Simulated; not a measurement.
# Angle-resolved view of the (100) face of ScSi2 (12-atom slab), part 3 of 4

Wanted: the bands by layer, the work function or ionisation potential, and valence spectra of the (100) face of ScSi2 (12-atom slab).

DFT, PBEsol, plane-wave PAW, default files, scalar-relativistic.

So far, work function, upper face (eV): step 3 (relaxation) 4.58.

## (4) Bands by layer (continued)

The intensity has structure finer than the step of the table below, so its rows give means over 2.5 eV, whole bins alone (the curve runs from -30.0 to 1.43 eV). Peaks (eV: height): Si K-beta -2.88: 99.9; Si K-beta, E along x -2.77: 81.4; Si K-beta, E along y -2.88: 139; Si K-beta, E along z -5.47: 65.9, -2.88: 79.6; Si L2,3 -11.07: 100.0, -8.38: 94.3, -6.88: 62.1, -2.88: 64.4.

Shapes are the site's partial DOS without matrix elements, which overweights lines from ligand s bands. The intensity by emission energy less the core level's binding energy, zero at the Fermi level; means over each step; values in % of the unpolarised maximum:

```
emission energy less the core level's binding energy (eV)  Si K-beta  Si K-beta, E along x  Si K-beta, E along y  Si K-beta, E along z  Si L2,3  Sc L-alpha
                                                    -27.5       1.41                  1.37                  1.74                  1.10    0.724       0.131
                                                    -25.0      0.256                 0.257                 0.271                 0.238    0.154      0.0450
                                                    -22.5      0.212                 0.220                 0.193                 0.223    0.183      0.0520
                                                    -20.0      0.266                 0.283                 0.217                 0.297    0.284      0.0706
                                                    -17.5      0.399                 0.440                 0.287                 0.471    0.542       0.107
                                                    -15.0      0.791                 0.926                 0.436                  1.01     1.79       0.208
                                                    -12.5       4.86                  6.55                  1.03                  7.00     44.2        1.71
                                                    -10.0       14.2                  18.8                  2.03                  21.9     79.7        6.21
                                                     -7.5       25.1                  26.9                  8.56                  39.9     64.2        8.14
                                                     -5.0       55.1                  53.8                  63.3                  48.3     29.5        16.2
                                                     -2.5       75.8                  62.9                   115                  49.7     35.9        67.1
                                                      0.0       25.5                  23.7                  34.4                  17.6     10.5        47.8
```

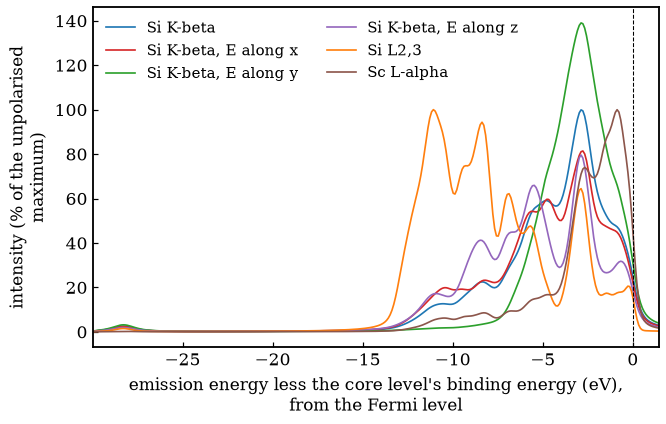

Intensity against emission energy less the core level's binding energy.

Sums over each group's atoms; left-over states aren't shared out by site. Site centres, by row:

```
       group  element  shell  occupied states  centre of occupied part (eV)  centre up to the window's top (eV)
     layer 1       Si     3s            1.613                         -6.14                              -5.926
     layer 1       Si     3p            2.619                        -2.609                               -1.88
     layer 2       Sc     4s            0.427                        -6.513                               -5.34
     layer 2       Sc     3p            5.928                        -28.26                              -28.26
     layer 2       Sc     3d            1.996                        -2.606                               -1.12
     layer 3       Si     3s            1.149                        -8.742                              -8.033
     layer 3       Si     3p            2.991                          -4.9                              -4.448
      middle       Sc     4s           0.7646                        -7.376                              -5.621
      middle       Sc     3p            11.83                        -28.28                              -28.28
      middle       Sc     3d            4.311                        -2.886                              -1.426
      middle       Si     3s            2.136                        -9.509                              -8.386
      middle       Si     3p            6.067                        -5.507                              -5.034
other layers       Si     3s             5.09                        -7.888                              -7.291
other layers       Si     3p            11.69                        -4.359                              -3.769
other layers       Sc     4s            0.427                        -6.513                               -5.34
other layers       Sc     3p            5.928                        -28.26                              -28.26
other layers       Sc     3d            1.996                        -2.606                               -1.12
```

Recipe: projected DOS times atomic cross section and asymmetry factor (linear light, 54.7° from the polarisation), occupied states only, Fermi edge at 77 K, a Lorentzian width of 0.05 eV growing by 0.03 eV per eV of binding energy, and a resolution of 0.1 eV. Each atom is damped by exp[−depth/(λ cos θ)], θ = 75° from the normal, λ from the universal curve. Curves are cut 10 eV under the photon energy, above any shell that the free atom's threshold puts out of reach, or at the lower edge of the window: 11.2 eV at 21.2 eV, 30 eV at 100 eV, 30 eV at 1486.7 eV, 30 eV at 5414.7 eV and 30 eV at 5950 eV. A star in tables and legends marks shells that hold the states left over by the projection (1.2 % of the filled ones), a stand-in for orbitals that the files don't project on. Matrix elements of the solid and inelastic losses aren't modelled, nor non-dipole terms, which matter above 3 keV.

How the area divides among the shells (%):

```
shell  21.2 eV  100 eV  1486.7 eV  5414.7 eV  5950 eV
Si 3s      5.0    12.8       14.1       25.1     26.2
Si 3p     12.6    21.4        5.2        2.9      2.8
Sc 4s      0.4     0.3        0.8        2.0      2.2
Sc 3p      0.0    41.8       78.6       69.6     68.6
Sc 3d     81.9    23.7        1.1        0.3      0.2
```

Cross sections used, in Mb an electron:

```
shell  21.2 eV  100 eV  1486.7 eV  5414.7 eV  5950 eV
Si 3s     0.13   0.076     5.3e-4     2.1e-5   1.6e-5
Si 3p     0.15   0.070     8.8e-5     1.1e-6   7.5e-7
Sc 4s    0.085   0.021     2.0e-4     1.1e-5   8.6e-6
Sc 3p        -    0.22     0.0015     2.8e-5   2.0e-5
Sc 3d      3.1    0.33     5.7e-5     2.6e-7   1.7e-7
```

Regions along c: top from 16.3 to 23.3 Å, middle from 9.9 to 15.8 Å.

States with weight above 0.08 nearest the zero at X of the zone, within the window kept, -8.0 to 1.6 eV (levels that the program groups as degenerate share a row):

```
E (eV)  weight, total  weight, top  weight, middle
 -5.67           2.00         0.41            1.12
 -3.45           2.00         0.60            0.74
 -2.67           2.00         0.04            1.84
 -2.64           2.00         0.74            0.39
 -2.02           2.00         0.91            0.08
 -1.32           2.00         0.50            0.93
 -0.32           2.00         0.30            1.17
 -0.01           2.00         0.65            0.60
  0.88           2.00         0.47            0.94
  1.01           2.00         0.66            0.64
```

States with weight above 0.08 nearest the zero at Γ of the zone, within the window kept, -8.0 to 1.6 eV (levels that the program groups as degenerate share a row):

```
E (eV)  weight, total  weight, top  weight, middle
 -1.15           1.00         0.43            0.09
  0.08           1.00         0.47            0.05
  0.10           1.00         0.48            0.03
  0.58           1.00         0.24            0.48
  0.78           1.00         0.46            0.07
  0.78           1.00         0.47            0.06
  0.88           1.00         0.16            0.52
  1.07           1.00         0.03            0.94
  1.07           1.00         0.22            0.56
  1.11           1.00         0.20            0.50
```

States with weight above 0.08 nearest the zero at Y of the zone, within the window kept, -8.0 to 1.6 eV (levels that the program groups as degenerate share a row):

```
E (eV)  weight, total  weight, top  weight, middle
 -0.85           1.00         0.21            0.58
 -0.81           1.00         0.26            0.46
 -0.74           1.00         0.13            0.72
 -0.02           1.00         0.43            0.11
  0.20           1.00         0.28            0.36
  0.31           1.00         0.21            0.47
  0.37           1.00         0.30            0.36
  0.41           1.00         0.24            0.35
  0.65           1.00         0.05            0.88
  1.32           1.00         0.32            0.30
```

States with weight above 0.08 nearest the zero at S of the zone, within the window kept, -8.0 to 1.6 eV (levels that the program groups as degenerate share a row):

```
E (eV)  weight, total  weight, top  weight, middle
 -5.31           2.00         0.33            1.24
 -4.29           2.00         0.07            1.75
 -3.56           2.00         0.64            0.41
 -3.21           2.00         0.31            1.07
 -2.42           2.00         0.82            0.32
 -2.28           2.00         0.89            0.18
 -1.82           2.00         0.92            0.08
  0.20           2.00         0.37            1.18
  1.41           2.00         0.44            1.04
  1.43           2.00         0.66            0.65
```

The largest force component on a free atom is 0.030 eV/Å, so the atoms are at rest for these settings too. At the Fermi level the DOS is 6.47 states/eV a cell, and on the broadened curves Sc 3d holds 40 % of the total there.

## (5) A slab without images along the normal

Cutting the Coulomb interaction along the normal removes the images by another route.

Input file input.yaml:

```yaml
crystal:
  lattice:
    - [3.66, 0.0, 0.0]
    - [0.0, 3.87, 0.0]
    - [0.0, 0.0, 25.6220609189]
  atoms:
    - { symbol: Si, position: [0.5, 0.5, 0.7515955527] }
    - { symbol: Sc, position: [0.0, 0.0, 0.698235351] }
    - { symbol: Si, position: [0.5, 0.5, 0.6631501256] }
    - { symbol: Si, position: [0.0, 0.5, 0.6098806644] }
    - { symbol: Sc, position: [0.5, 0.0, 0.561853982] }
    - { symbol: Si, position: [0.0, 0.5, 0.520617994] }
    - { symbol: Si, position: [0.5, 0.5, 0.479382006] }
    - { symbol: Sc, position: [0.0, 0.0, 0.438146018] }
    - { symbol: Si, position: [0.5, 0.5, 0.3901193356] }
    - { symbol: Si, position: [0.0, 0.5, 0.3368498744] }
    - { symbol: Sc, position: [0.5, 0.0, 0.301764649] }
    - { symbol: Si, position: [0.0, 0.5, 0.2484044473] }
  periodic: [true, true, false]
kpoints:
  mp_grid: { grid: [10, 10, 1] }
scf:
  occupations: { method: fermi_dirac, width: 0.05 }
  n_extra_bands: 13
hamiltonian:
  xc: pbesol
  pseudopotentials: { kind: paw }
output:
  forces: true
  write_potential: true
  volumetric_format: []
  dos:
    projected: true
    de: 0.05
    e_range: [-30, 12]
    method: { smearing: { sigma: 0.15, scheme: gaussian } }
```

On the command line:

```sh
dft run input.yaml --threads 4 --pin off --max-ram 8192MiB --backend cpu --events-out ev --progress --plain --runs-dir out
```

Numbers of over 12 decimals in the logs are rounded to 6 here.

Log:

```text
Warning: crystal.periodic: the lattice vector that does not repeat stood 0.000° off the slab's normal, 25.622 Å along it as the deck builds it. The run solves the slab on a vector along the normal, 49.586 Å long, with every atom where it was (on the deck's vector they left 12.73 Å outside them, and the widest stretch free of ions among them is 1.37 Å). A fractional position that the run reports is one of the run's ce [...]
crystal.periodic: the lattice vector that does not repeat stood 0.000° off the slab's normal, 25.622 Å along it as the deck builds it. The run solves the slab on a vector along the normal, 49.586 Å long, with every atom where it was (on the deck's vector they left 12.73 Å outside them, and the widest stretch free of ions among them is 1.37 Å). A fractional position that the run reports is one of the run's cell, which [...]
[...]
Crystal: 12 atoms, lattice volume = 702.340 Å³
Basis set: ecut = 420 eV, 13725 PW (Γ), exchange–correlation on 50×54×720 points (8 copies of the dense FFT grid, shifted against one another)
Bands: 51, of which v1, the nominal top of the filled ones, is band 38 counted from 1 (37 counted from 0)
Symmetry: 8 space group operations
[...]
k-points: 36 of 100
[...]
SCF iter   1: F=—  HF=-13420.545885 eV  |F-HF|=—  |Δ(HF+E_count)|=         —  Δρ=2.69e-3  dr2=2.06e-1  ethr=1.77e-3  ⟨swp⟩=13.3  Hψ=12905  notcnv=0  defer=8
[...]
SCF iter   7: F=-13420.527453 eV  HF=-13420.527453 eV  |F-HF|=3.53e-8  |Δ(HF+E_count)|=   1.11e-7  Δρ=1.59e-6  dr2=2.13e-8  ethr=1.32e-10  ⟨swp⟩=30.3  Hψ=21413  notcnv=0
SCF 1 converged in 7 iterations: F = -13420.527453 eV  dr2 = 2.13e-8
[...]
WARN: The input density's exchange-correlation potential varies sharply where the density is thin. Do not read a vacuum level from v_tot or v_xc, or from such a field of the output density. On a cell that repeats whose density bears no net charge and no dipole along the vacuum's axis use v_es (v_loc + v_h of the components); under efield.dipole_correction with no amplitude use v_es + v_field, which holds any external [...]
SCF converged after 7 iterations
Free energy (F): -13420.527453 eV
[...]
Internal energy: -13420.473664 eV  (E = F + TS)
E sigma→0 (E₀):  -13420.500559 eV
Entropy (-TS):   -0.053789 eV (-4.482 meV/atom)
Fermi energy:    -4.564663 eV
[...]
--- Forces (eV/Å), atoms counted from 1 ---
  atom   1  Si     0.00000000    -0.00000000    -0.02959731
  atom   2  Sc    -0.00000000    -0.00000000     0.00327949
  atom   3  Si     0.00000000    -0.00000000     0.02836687
  atom   4  Si    -0.00000000    -0.00000000    -0.02162501
  atom   5  Sc     0.00000000    -0.00000000     0.36449122
  atom   6  Si     0.00000000     0.00000000     2.15190554
  atom   7  Si     0.00000000    -0.00000000    -2.15190554
  atom   8  Sc     0.00000000     0.00000000    -0.36449122
  atom   9  Si    -0.00000000     0.00000000     0.02162501
  atom  10  Si     0.00000000     0.00000000    -0.02836687
  atom  11  Sc    -0.00000000     0.00000000    -0.00327949
  atom  12  Si     0.00000000     0.00000000     0.02959731
  max |Σ_I F_I| component: 4.16e-17 eV/Å
--- Band table (eV; the first three rows and the last of 36) ---
  k-point 0: bands = [... 34 lower, -5.7177, -4.4825, -4.4671, -3.9820, -3.7868, -3.7830, -3.6821, -3.4986, ... 9 higher]
  k-point 1: bands = [... 34 lower, -5.5064, -4.7900, -4.7459, -4.1658, -4.0789, -4.0665, -3.7450, -3.6003, ... 9 higher]
  k-point 2: bands = [... 34 lower, -5.3141, -5.0263, -4.5957, -4.5683, -4.4412, -4.3947, -3.8899, -3.7306, ... 9 higher]
  k-point 35: bands = [... 34 lower, -6.8460, -6.8460, -6.3839, -6.3839, -4.3634, -4.3634, -3.1554, -3.1554, ... 9 higher]
  the weakly bound empty levels are not read free of the cell's end (no_gap_told)
```

Wall time 11 s (4 threads of AMD EPYC 9B45 (Zen 5), shared host); peak memory 2 GiB; 42 s of CPU time.

Numbers from this step:

- Fermi energy: -4.565 eV

(Part 3 of 4 ends here.)

[Logs are printed without paths, hosts, clocks, repeated set-up lines and the standing remarks that a program may print on its own settings, such as how far it seeks lower states.]

[Hosts, paths, dates, database ids (printed as entryN), source tags and the programs' standing remarks are cut or masked in the printed files.]

[Maps of the electrostatic potential energy from the program leave out the sawtooth potential of an applied field or a dipole correction, so their vacuum need not be flat; work functions include it.]
